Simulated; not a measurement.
# Infrared lines of PbS

Galena (PbS) in the cubic space group Fm3̄m, with a = 5.975 Å. Zone-centre modes computed with r²SCAN from displaced atoms in supercells that cover a 6 × 6 × 6 mesh of wavevectors, at the computed lattice constants. Each line is drawn with a width of 4 cm⁻¹, chosen for the plot; the lines are those of transverse modes, and the longitudinal ones of polar modes lie higher.

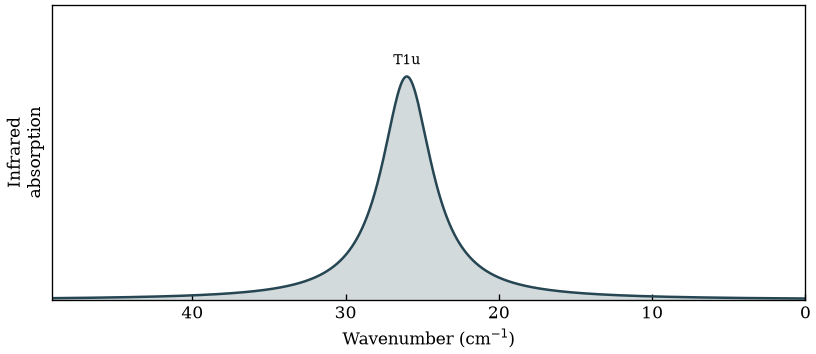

With two atoms in the primitive cell there are 3 optical modes. The two transverse ones lie at 26.0 cm⁻¹; the longitudinal one is lifted by its electric field.

The lowest polar modes of PbS at the zone centre depend strongly on volume, functional and k-points, so their values here are no measure of the real ones.

Run time: 2.6 min on 1 × NVIDIA GB200 (shared by up to 2 runs) with 18 threads of Arm Neoverse V2, shared host (finite-displacement phonons and thermal conductivity, r2SCAN, PbS, 2 atoms in the unit cell, k-mesh 6×6×6, cutoff 500 eV, q-mesh 6×6×6, third-order supercell 3×3×3, dense mesh 17×17×17).
